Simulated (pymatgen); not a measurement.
# How thermal motion changes the powder pattern of ZnGeP₂

ZnGeP₂, tetragonal, space group P4̄m2 (No. 115), a = 3.847 Å and c = 5.516 Å (computed by DFT). The lines were computed for Mo Kα radiation (0.7107 Å) by kinematic theory, once with the atoms at rest and then with B factors that average 1.07 Å², 2.14 Å² and 4.28 Å². Each pattern is scaled to its strongest line; the right panel compares each line with its height for atoms at rest, relative to the line at the lowest angle.

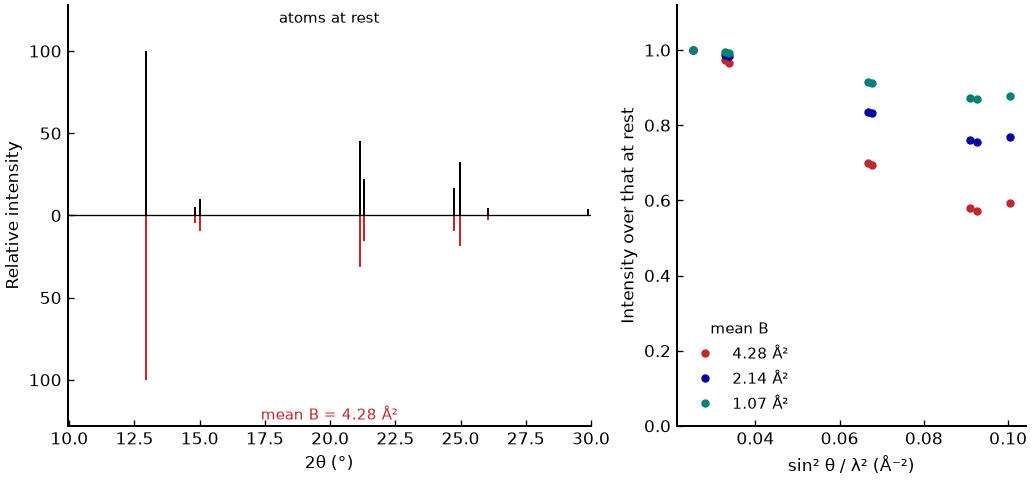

Thermal motion leaves every line where it is and weakens it by exp(−2B sin² θ/λ²), the more the higher the angle. (202) at 26.04°, the line at the highest angle that all runs share, keeps 59 % of its intensity when B averages 4.28 Å², measured against (101) at 12.93°. The formula with that mean B gives 52 %. The difference comes from the atoms' unlike B factors, which weigh differently in each line. The structure is taken as given: this run doesn't tell whether it is the form that the compound takes at room conditions.

Run times and hardware (pymatgen, X-ray powder pattern, ZnGeP2): 4 runs, 1.1 to 1.2 s each, on 1 thread of Intel Xeon 6975P-C (Granite Rapids), shared host.
